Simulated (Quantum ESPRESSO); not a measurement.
# How the atoms sit in Al₂Se₃

Al₂Se₃ (space group Cc, No. 9), with a = 11.662 Å, b = 6.700 Å, c = 7.324 Å and β = 121.0°. The picture shows the structure after relaxing cell and atoms with PBEsol in Quantum ESPRESSO.

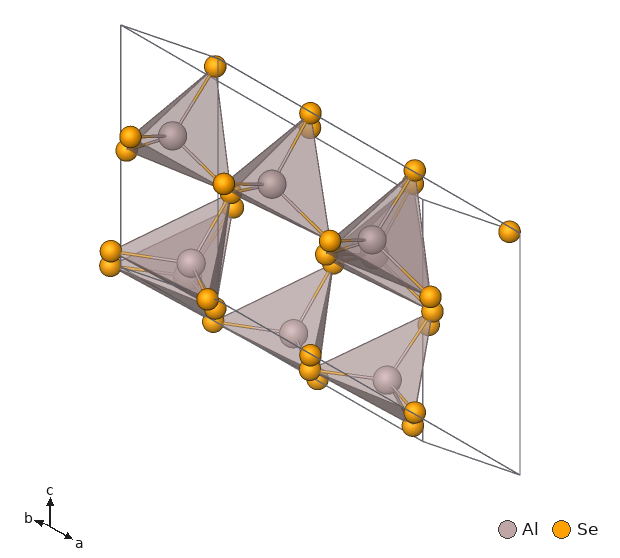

The Al atoms sit inside the shaded polyhedra. Thin lines mark the conventional cell. Atoms beyond the cell are drawn where they complete the neighbours of those inside.

Around each Al lie four Se, at the corners of a tetrahedron, 2.32–2.46 Å away. The AlSe₄ tetrahedra share corners with one another. The bonds link all atoms into one three-dimensional net.

With 4 formula units in a cell of 490.6 Å³ the density is 3.94 g/cm³.

The run (Quantum ESPRESSO's pw.x, cell relaxation, PBEsol, Al2Se3, 10 atoms, k-mesh 4×4×4, cutoff 612.3 eV) took 17 min on 4 MPI ranks of Arm Neoverse V2, shared host.

[This study's Quantum ESPRESSO runs used version 7.5.]
